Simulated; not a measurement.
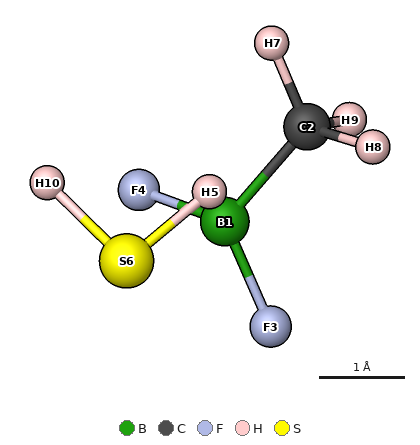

Figure 1. The structure as given in the input (ball-and-stick view, seen at a tilt; atoms are numbered from 1 in the order of the input). Bond lengths as drawn: B–C 1.55 Å, B–F 1.37 Å, C–H 1.10 Å and H–S 1.32 to 1.34 Å.

# CH₅BF₂S: geometry relaxation (part 1 of 2)

CH₅BF₂S, computed with RKS PBE0-D4/def2-TZVP.

The geometry is a transition state displaced along its imaginary mode. The reaction was set up to form B1–S6 and C2–H5 and to break B1–C2 and H5–S6 (atoms counted from 1 in the order of the input); sticks are drawn by distance alone. Figures and captions count atoms from 1; the log counts them from 0 in places.

### What the program printed
```
Functional definition: PBE0
  name "PBE0"
  cite "Adamo & Barone, J. Chem. Phys. 110, 6158 (1999) doi:10.1063/1.478522"
  cite "Perdew, Burke & Ernzerhof, Phys. Rev. Lett. 77, 3865 (1996) doi:10.1103/PhysRevLett.77.3865"
  parent pbe
  parameter a = 0.25
  parameter kappa = 0.804
  parameter beta = 0.06672455060314922
  exchange = (1 - a)*pbe_x(kappa = kappa, mu = beta*pi^2/3) + a*exact_x
  correlation = pbe_c(beta = beta)
1152 factors; their error is unknown
mean field evaluation 1: about -18052.0856 eV, gradient 5.8e1 eV
mean field evaluation 2: about -18049.2570 eV, gradient 6.9e1 eV
mean field evaluation 4: about -18058.5695 eV, gradient 2.6e0 eV
mean field evaluation 8: about -18058.5839 eV, gradient 3.5e-2 eV
mean field evaluation 16: about -18058.6228 eV, gradient 1.8e-4 eV
mean field -18058.62275075 eV, -663.6421455158 hartree, gradient 1.3e-5 eV, S^2 0.000000; 0 other end points of the search recorded, 0 dependent functions left out
the calculation of the forces begins
reference -18058.62278018 eV, -663.6421465975 hartree; 25, 25 occupied and 166, 166 virtual orbitals, 1152 factors
relax step   1: F+E_penalty+E_count = -18058.78345386 eV  Δ(F+E_penalty+E_count) = +0.000e0 eV  max|allowed force component| = 2.002e0 eV/Å  Δτ_max = 0.0000 Å  (28 SCF iters, accepted)
these checks for a lower state are left out or cut short: starts, cluster_reference, orbital_swaps, neighbouring_geometries, increment
1152 factors; their error is unknown
mean field -18059.01803543 eV, -663.6566719599 hartree, gradient 9.0e-6 eV, S^2 0.000000; 0 other end points of the search recorded, 0 dependent functions left out
the calculation of the forces begins
reference -18059.01806507 eV, -663.6566730491 hartree; 25, 25 occupied and 166, 166 virtual orbitals, 1152 factors
relax step   2: F+E_penalty+E_count = -18059.17513774 eV  Δ(F+E_penalty+E_count) = -3.917e-1 eV  max|allowed force component| = 1.258e0 eV/Å  Δτ_max = 0.1308 Å  (31 SCF iters, accepted)
[... from here on the SCF iterations and repeated set-up lines of each step are left out, up to the last step ...]
relax step   3: F+E_penalty+E_count = -18059.51499620 eV  Δ(F+E_penalty+E_count) = -3.399e-1 eV  max|allowed force component| = 9.092e-1 eV/Å  Δτ_max = 0.1965 Å  (35 SCF iters, accepted)
relax step   4: F+E_penalty+E_count = -18059.73071085 eV  Δ(F+E_penalty+E_count) = -2.157e-1 eV  max|allowed force component| = 6.855e-1 eV/Å  Δτ_max = 0.1901 Å  (31 SCF iters, accepted)
relax step   5: F+E_penalty+E_count = -18059.83947654 eV  Δ(F+E_penalty+E_count) = -1.088e-1 eV  max|allowed force component| = 3.785e-1 eV/Å  Δτ_max = 0.1937 Å  (31 SCF iters, accepted)
relax step   6: F+E_penalty+E_count = -18059.85795110 eV  Δ(F+E_penalty+E_count) = -1.847e-2 eV  max|allowed force component| = 7.244e-1 eV/Å  Δτ_max = 0.2000 Å  (30 SCF iters, accepted)
relax step   7: F+E_penalty+E_count = -18059.89466616 eV  Δ(F+E_penalty+E_count) = -3.672e-2 eV  max|allowed force component| = 7.770e-1 eV/Å  Δτ_max = 0.1942 Å  (29 SCF iters, accepted)
relax step   8: F+E_penalty+E_count = -18059.91422128 eV  Δ(F+E_penalty+E_count) = -1.956e-2 eV  max|allowed force component| = 3.051e-1 eV/Å  Δτ_max = 0.0510 Å  (31 SCF iters, accepted)
relax step   9: F+E_penalty+E_count = -18059.92580304 eV  Δ(F+E_penalty+E_count) = -1.158e-2 eV  max|allowed force component| = 1.606e-1 eV/Å  Δτ_max = 0.1466 Å  (30 SCF iters, accepted)
relax step  10: F+E_penalty+E_count = -18059.92881250 eV  Δ(F+E_penalty+E_count) = -3.009e-3 eV  max|allowed force component| = 1.847e-1 eV/Å  Δτ_max = 0.0461 Å  (30 SCF iters, accepted)
relax step  11: F+E_penalty+E_count = -18059.93187304 eV  Δ(F+E_penalty+E_count) = -3.061e-3 eV  max|allowed force component| = 1.470e-1 eV/Å  Δτ_max = 0.0643 Å  (30 SCF iters, accepted)
relax step  12: F+E_penalty+E_count = -18059.92692128 eV  Δ(F+E_penalty+E_count) = +4.952e-3 eV  max|allowed force component| = 6.166e-1 eV/Å  Δτ_max = 0.1947 Å  (29 SCF iters, rejected (line search))
relax step  13: F+E_penalty+E_count = -18059.93514245 eV  Δ(F+E_penalty+E_count) = -3.269e-3 eV  max|allowed force component| = 2.701e-2 eV/Å  Δτ_max = 0.0972 Å  (30 SCF iters, accepted)
relax step  14: F+E_penalty+E_count = -18059.93563409 eV  Δ(F+E_penalty+E_count) = -4.916e-4 eV  max|allowed force component| = 1.950e-1 eV/Å  Δτ_max = 0.0956 Å  (30 SCF iters, accepted)
relax step  15: F+E_penalty+E_count = -18059.93623095 eV  Δ(F+E_penalty+E_count) = -5.969e-4 eV  max|allowed force component| = 1.455e-1 eV/Å  Δτ_max = 0.0817 Å  (30 SCF iters, accepted)
relax step  16: F+E_penalty+E_count = -18059.93780908 eV  Δ(F+E_penalty+E_count) = -1.578e-3 eV  max|allowed force component| = 4.057e-2 eV/Å  Δτ_max = 0.0347 Å  (31 SCF iters, accepted)
relax step  17: F+E_penalty+E_count = -18059.93813238 eV  Δ(F+E_penalty+E_count) = -3.233e-4 eV  max|allowed force component| = 2.409e-2 eV/Å  Δτ_max = 0.0354 Å  (31 SCF iters, accepted)
relax step  18: F+E_penalty+E_count = -18059.93836668 eV  Δ(F+E_penalty+E_count) = -2.343e-4 eV  max|allowed force component| = 2.554e-2 eV/Å  Δτ_max = 0.0289 Å  (30 SCF iters, accepted)
relax step  19: F+E_penalty+E_count = -18059.93867850 eV  Δ(F+E_penalty+E_count) = -3.118e-4 eV  max|allowed force component| = 1.034e-1 eV/Å  Δτ_max = 0.0756 Å  (30 SCF iters, accepted)
relax step  20: F+E_penalty+E_count = -18059.93907368 eV  Δ(F+E_penalty+E_count) = -3.952e-4 eV  max|allowed force component| = 5.411e-2 eV/Å  Δτ_max = 0.0160 Å  (31 SCF iters, accepted)
relax step  21: F+E_penalty+E_count = -18059.93971422 eV  Δ(F+E_penalty+E_count) = -6.405e-4 eV  max|allowed force component| = 9.779e-2 eV/Å  Δτ_max = 0.0862 Å  (30 SCF iters, accepted)
relax step  22: F+E_penalty+E_count = -18059.93854650 eV  Δ(F+E_penalty+E_count) = +1.168e-3 eV  max|allowed force component| = 2.394e-1 eV/Å  Δτ_max = 0.1283 Å  (30 SCF iters, rejected (line search))
relax step  23: F+E_penalty+E_count = -18059.93765994 eV  Δ(F+E_penalty+E_count) = +2.054e-3 eV  max|allowed force component| = 3.364e-1 eV/Å  Δτ_max = 0.0638 Å  (30 SCF iters, rejected (line search))
relax step  24: F+E_penalty+E_count = -18059.94042093 eV  Δ(F+E_penalty+E_count) = -7.067e-4 eV  max|allowed force component| = 2.024e-2 eV/Å  Δτ_max = 0.0311 Å  (31 SCF iters, accepted)
relax step  25: F+E_penalty+E_count = -18059.94096325 eV  Δ(F+E_penalty+E_count) = -5.423e-4 eV  max|allowed force component| = 9.823e-2 eV/Å  Δτ_max = 0.0912 Å  (30 SCF iters, accepted)
relax step  26: F+E_penalty+E_count = -18059.94143853 eV  Δ(F+E_penalty+E_count) = -4.753e-4 eV  max|allowed force component| = 1.185e-1 eV/Å  Δτ_max = 0.0631 Å  (30 SCF iters, accepted)
relax step  27: F+E_penalty+E_count = -18059.94223449 eV  Δ(F+E_penalty+E_count) = -7.960e-4 eV  max|allowed force component| = 1.504e-1 eV/Å  Δτ_max = 0.0659 Å  (30 SCF iters, accepted)
relax step  28: F+E_penalty+E_count = -18059.94340726 eV  Δ(F+E_penalty+E_count) = -1.173e-3 eV  max|allowed force component| = 9.425e-2 eV/Å  Δτ_max = 0.0322 Å  (29 SCF iters, accepted)
relax step  29: F+E_penalty+E_count = -18059.94470579 eV  Δ(F+E_penalty+E_count) = -1.299e-3 eV  max|allowed force component| = 2.402e-2 eV/Å  Δτ_max = 0.0638 Å  (30 SCF iters, accepted)
relax step  30: F+E_penalty+E_count = -18059.94550686 eV  Δ(F+E_penalty+E_count) = -8.011e-4 eV  max|allowed force component| = 1.258e-1 eV/Å  Δτ_max = 0.0908 Å  (30 SCF iters, accepted)
relax step  31: F+E_penalty+E_count = -18059.94636499 eV  Δ(F+E_penalty+E_count) = -8.581e-4 eV  max|allowed force component| = 1.527e-1 eV/Å  Δτ_max = 0.0687 Å  (30 SCF iters, accepted)
relax step  32: F+E_penalty+E_count = -18059.94768407 eV  Δ(F+E_penalty+E_count) = -1.319e-3 eV  max|allowed force component| = 1.058e-1 eV/Å  Δτ_max = 0.0490 Å  (31 SCF iters, accepted)
relax step  33: F+E_penalty+E_count = -18059.94905747 eV  Δ(F+E_penalty+E_count) = -1.373e-3 eV  max|allowed force component| = 1.011e-1 eV/Å  Δτ_max = 0.1036 Å  (30 SCF iters, accepted)
relax step  34: F+E_penalty+E_count = -18059.94484182 eV  Δ(F+E_penalty+E_count) = +4.216e-3 eV  max|allowed force component| = 3.757e-1 eV/Å  Δτ_max = 0.1213 Å  (30 SCF iters, rejected (line search))
relax step  35: F+E_penalty+E_count = -18059.95090967 eV  Δ(F+E_penalty+E_count) = -1.852e-3 eV  max|allowed force component| = 3.527e-2 eV/Å  Δτ_max = 0.0606 Å  (30 SCF iters, accepted)
relax step  36: F+E_penalty+E_count = -18059.95144386 eV  Δ(F+E_penalty+E_count) = -5.342e-4 eV  max|allowed force component| = 1.839e-1 eV/Å  Δτ_max = 0.0979 Å  (30 SCF iters, accepted)
relax step  37: F+E_penalty+E_count = -18059.95272156 eV  Δ(F+E_penalty+E_count) = -1.278e-3 eV  max|allowed force component| = 8.031e-2 eV/Å  Δτ_max = 0.0289 Å  (29 SCF iters, accepted)
relax step  38: F+E_penalty+E_count = -18059.95411933 eV  Δ(F+E_penalty+E_count) = -1.398e-3 eV  max|allowed force component| = 1.584e-1 eV/Å  Δτ_max = 0.0932 Å  (30 SCF iters, accepted)
relax step  39: F+E_penalty+E_count = -18059.95290021 eV  Δ(F+E_penalty+E_count) = +1.219e-3 eV  max|allowed force component| = 2.797e-1 eV/Å  Δτ_max = 0.1192 Å  (30 SCF iters, rejected (line search))
relax step  40: F+E_penalty+E_count = -18059.95190862 eV  Δ(F+E_penalty+E_count) = +2.211e-3 eV  max|allowed force component| = 3.633e-1 eV/Å  Δτ_max = 0.0596 Å  (30 SCF iters, rejected (line search))
relax step  41: F+E_penalty+E_count = -18059.95505044 eV  Δ(F+E_penalty+E_count) = -9.311e-4 eV  max|allowed force component| = 3.595e-2 eV/Å  Δτ_max = 0.0288 Å  (30 SCF iters, accepted)
relax step  42: F+E_penalty+E_count = -18059.95560246 eV  Δ(F+E_penalty+E_count) = -5.520e-4 eV  max|allowed force component| = 1.720e-1 eV/Å  Δτ_max = 0.0955 Å  (30 SCF iters, accepted)
relax step  43: F+E_penalty+E_count = -18059.95665682 eV  Δ(F+E_penalty+E_count) = -1.054e-3 eV  max|allowed force component| = 7.547e-2 eV/Å  Δτ_max = 0.0264 Å  (30 SCF iters, accepted)
relax step  44: F+E_penalty+E_count = -18059.95775156 eV  Δ(F+E_penalty+E_count) = -1.095e-3 eV  max|allowed force component| = 4.230e-2 eV/Å  Δτ_max = 0.0632 Å  (30 SCF iters, accepted)
relax step  45: F+E_penalty+E_count = -18059.95230800 eV  Δ(F+E_penalty+E_count) = +5.444e-3 eV  max|allowed force component| = 4.731e-1 eV/Å  Δτ_max = 0.1725 Å  (30 SCF iters, rejected (line search))
relax step  46: F+E_penalty+E_count = -18059.95801537 eV  Δ(F+E_penalty+E_count) = -2.638e-4 eV  max|allowed force component| = 3.159e-2 eV/Å  Δτ_max = 0.0178 Å  (30 SCF iters, accepted)
relax step  47: F+E_penalty+E_count = -18059.95869141 eV  Δ(F+E_penalty+E_count) = -6.760e-4 eV  max|allowed force component| = 1.250e-1 eV/Å  Δτ_max = 0.0976 Å  (30 SCF iters, accepted)
relax step  48: F+E_penalty+E_count = -18059.95934285 eV  Δ(F+E_penalty+E_count) = -6.514e-4 eV  max|allowed force component| = 5.866e-2 eV/Å  Δτ_max = 0.0108 Å  (31 SCF iters, accepted)
relax step  49: F+E_penalty+E_count = -18059.96003035 eV  Δ(F+E_penalty+E_count) = -6.875e-4 eV  max|allowed force component| = 4.538e-2 eV/Å  Δτ_max = 0.0619 Å  (30 SCF iters, accepted)
relax step  50: F+E_penalty+E_count = -18059.95599822 eV  Δ(F+E_penalty+E_count) = +4.032e-3 eV  max|allowed force component| = 3.735e-1 eV/Å  Δτ_max = 0.1389 Å  (30 SCF iters, rejected (line search))
relax step  51: F+E_penalty+E_count = -18059.96008692 eV  Δ(F+E_penalty+E_count) = -5.657e-5 eV  max|allowed force component| = 3.427e-2 eV/Å  Δτ_max = 0.0095 Å  (31 SCF iters, accepted)
relax step  52: F+E_penalty+E_count = -18059.96043260 eV  Δ(F+E_penalty+E_count) = -3.457e-4 eV  max|allowed force component| = 9.139e-3 eV/Å  Δτ_max = 0.0311 Å  (31 SCF iters, accepted)
relax step  53: F+E_penalty+E_count = -18059.96052276 eV  Δ(F+E_penalty+E_count) = -9.016e-5 eV  max|allowed force component| = 1.456e-1 eV/Å  Δτ_max = 0.1013 Å  (30 SCF iters, accepted)
relax step  54: F+E_penalty+E_count = -18059.96137415 eV  Δ(F+E_penalty+E_count) = -8.514e-4 eV  max|allowed force component| = 3.295e-2 eV/Å  Δτ_max = 0.0199 Å  (30 SCF iters, accepted)
relax step  55: F+E_penalty+E_count = -18059.96172831 eV  Δ(F+E_penalty+E_count) = -3.542e-4 eV  max|allowed force component| = 1.177e-2 eV/Å  Δτ_max = 0.0363 Å  (30 SCF iters, accepted)
relax step  56: F+E_penalty+E_count = -18059.95776586 eV  Δ(F+E_penalty+E_count) = +3.962e-3 eV  max|allowed force component| = 3.404e-1 eV/Å  Δτ_max = 0.1520 Å  (30 SCF iters, rejected (line search))
relax step  57: F+E_penalty+E_count = -18059.96185983 eV  Δ(F+E_penalty+E_count) = -1.315e-4 eV  max|allowed force component| = 6.140e-3 eV/Å  Δτ_max = 0.0169 Å  (30 SCF iters, accepted)
relax step  58: F+E_penalty+E_count = -18059.96186660 eV  Δ(F+E_penalty+E_count) = -6.773e-6 eV  max|allowed force component| = 1.331e-1 eV/Å  Δτ_max = 0.0981 Å  (30 SCF iters, accepted)
relax step  59: F+E_penalty+E_count = -18059.96247078 eV  Δ(F+E_penalty+E_count) = -6.042e-4 eV  max|allowed force component| = 3.580e-2 eV/Å  Δτ_max = 0.0230 Å  (31 SCF iters, accepted)
relax step  60: F+E_penalty+E_count = -18059.96276011 eV  Δ(F+E_penalty+E_count) = -2.893e-4 eV  max|allowed force component| = 4.639e-3 eV/Å  Δτ_max = 0.0269 Å  (30 SCF iters, accepted)
relax step  61: F+E_penalty+E_count = -18059.96228029 eV  Δ(F+E_penalty+E_count) = +4.798e-4 eV  max|allowed force component| = 1.612e-1 eV/Å  Δτ_max = 0.1048 Å  (30 SCF iters, rejected (line search))
relax step  62: F+E_penalty+E_count = -18059.96306738 eV  Δ(F+E_penalty+E_count) = -3.073e-4 eV  max|allowed force component| = 2.201e-2 eV/Å  Δτ_max = 0.0510 Å  (30 SCF iters, accepted)
relax step  63: F+E_penalty+E_count = -18059.96168691 eV  Δ(F+E_penalty+E_count) = +1.380e-3 eV  max|allowed force component| = 2.126e-1 eV/Å  Δτ_max = 0.0979 Å  (30 SCF iters, rejected (line search))
relax step  64: F+E_penalty+E_count = -18059.96315010 eV  Δ(F+E_penalty+E_count) = -8.272e-5 eV  max|allowed force component| = 1.912e-2 eV/Å  Δτ_max = 0.0153 Å  (30 SCF iters, accepted)
relax step  65: F+E_penalty+E_count = -18059.96338384 eV  Δ(F+E_penalty+E_count) = -2.337e-4 eV  max|allowed force component| = 2.016e-2 eV/Å  Δτ_max = 0.0463 Å  (30 SCF iters, accepted)
relax step  66: F+E_penalty+E_count = -18059.96294082 eV  Δ(F+E_penalty+E_count) = +4.430e-4 eV  max|allowed force component| = 1.312e-1 eV/Å  Δτ_max = 0.0738 Å  (30 SCF iters, rejected (line search))
relax step  67: F+E_penalty+E_count = -18059.96243451 eV  Δ(F+E_penalty+E_count) = +9.493e-4 eV  max|allowed force component| = 9.749e-2 eV/Å  Δτ_max = 0.0114 Å  (30 SCF iters, rejected (line search))
relax step  68: F+E_penalty+E_count = -18059.96343057 eV  Δ(F+E_penalty+E_count) = -4.673e-5 eV  max|allowed force component| = 5.138e-3 eV/Å  Δτ_max = 0.0055 Å  (31 SCF iters, accepted)
relax step  69: F+E_penalty+E_count = -18059.96356647 eV  Δ(F+E_penalty+E_count) = -1.359e-4 eV  max|allowed force component| = 1.476e-2 eV/Å  Δτ_max = 0.0367 Å  (30 SCF iters, accepted)
relax step  70: F+E_penalty+E_count = -18059.96354230 eV  Δ(F+E_penalty+E_count) = +2.417e-5 eV  max|allowed force component| = 6.726e-2 eV/Å  Δτ_max = 0.0552 Å  (30 SCF iters, rejected (line search))
relax step  71: F+E_penalty+E_count = -18059.96366608 eV  Δ(F+E_penalty+E_count) = -9.961e-5 eV  max|allowed force component| = 1.247e-2 eV/Å  Δτ_max = 0.0270 Å  (30 SCF iters, accepted)
relax step  72: F+E_penalty+E_count = -18059.96373014 eV  Δ(F+E_penalty+E_count) = -6.405e-5 eV  max|allowed force component| = 2.085e-2 eV/Å  Δτ_max = 0.0275 Å  (30 SCF iters, accepted)
relax step  73: F+E_penalty+E_count = -18059.96375862 eV  Δ(F+E_penalty+E_count) = -2.849e-5 eV  max|allowed force component| = 3.350e-2 eV/Å  Δτ_max = 0.0272 Å  (30 SCF iters, accepted)
relax step  74: F+E_penalty+E_count = -18059.96377447 eV  Δ(F+E_penalty+E_count) = -1.584e-5 eV  max|allowed force component| = 2.956e-2 eV/Å  Δτ_max = 0.0109 Å  (31 SCF iters, accepted)
relax step  75: F+E_penalty+E_count = -18059.96381195 eV  Δ(F+E_penalty+E_count) = -3.749e-5 eV  max|allowed force component| = 1.019e-2 eV/Å  Δτ_max = 0.0127 Å  (30 SCF iters, accepted)
relax step  76: F+E_penalty+E_count = -18059.96384489 eV  Δ(F+E_penalty+E_count) = -3.294e-5 eV  max|allowed force component| = 7.484e-3 eV/Å  Δτ_max = 0.0115 Å  (31 SCF iters, accepted)
relax step  77: F+E_penalty+E_count = -18059.96385883 eV  Δ(F+E_penalty+E_count) = -1.394e-5 eV  max|allowed force component| = 5.109e-3 eV/Å  Δτ_max = 0.0091 Å  (31 SCF iters, accepted)
relax step  78: F+E_penalty+E_count = -18059.96386673 eV  Δ(F+E_penalty+E_count) = -7.902e-6 eV  max|allowed force component| = 6.228e-3 eV/Å  Δτ_max = 0.0130 Å  (30 SCF iters, accepted)
relax step  79: F+E_penalty+E_count = -18059.96387218 eV  Δ(F+E_penalty+E_count) = -5.449e-6 eV  max|allowed force component| = 2.847e-3 eV/Å  Δτ_max = 0.0102 Å  (31 SCF iters, accepted)
these checks for a lower state are left out or cut short: starts, cluster_reference, orbital_swaps, neighbouring_geometries, increment
1152 factors; their error is unknown
mean field -18059.82259512 eV, -663.6862389831 hartree, gradient 1.8e-5 eV, S^2 0.000000; 0 other end points of the search recorded, 0 dependent functions left out
the calculation of the forces begins
reference -18059.82262632 eV, -663.6862401298 hartree; 25, 25 occupied and 166, 166 virtual orbitals, 1152 factors
relax step  80: F+E_penalty+E_count = -18059.96387430 eV  Δ(F+E_penalty+E_count) = -2.123e-6 eV  max|allowed force component| = 2.057e-3 eV/Å  Δτ_max = 0.0073 Å  (31 SCF iters, accepted)
1152 factors; their error is unknown
mean field evaluation 576: about -18052.8578 eV, gradient 6.1e1 eV
```

Timing: the PBE0-D4/def2-TZVP run behind this (10 atoms in its input) needed 5.6 min on 4 threads of Arm Neoverse N1. Launch command: `dft run in.yaml --threads 4 --pin off --events-out ev --progress --plain --max-ram 9574MiB`. The host was shared with other jobs. The program was a development build.
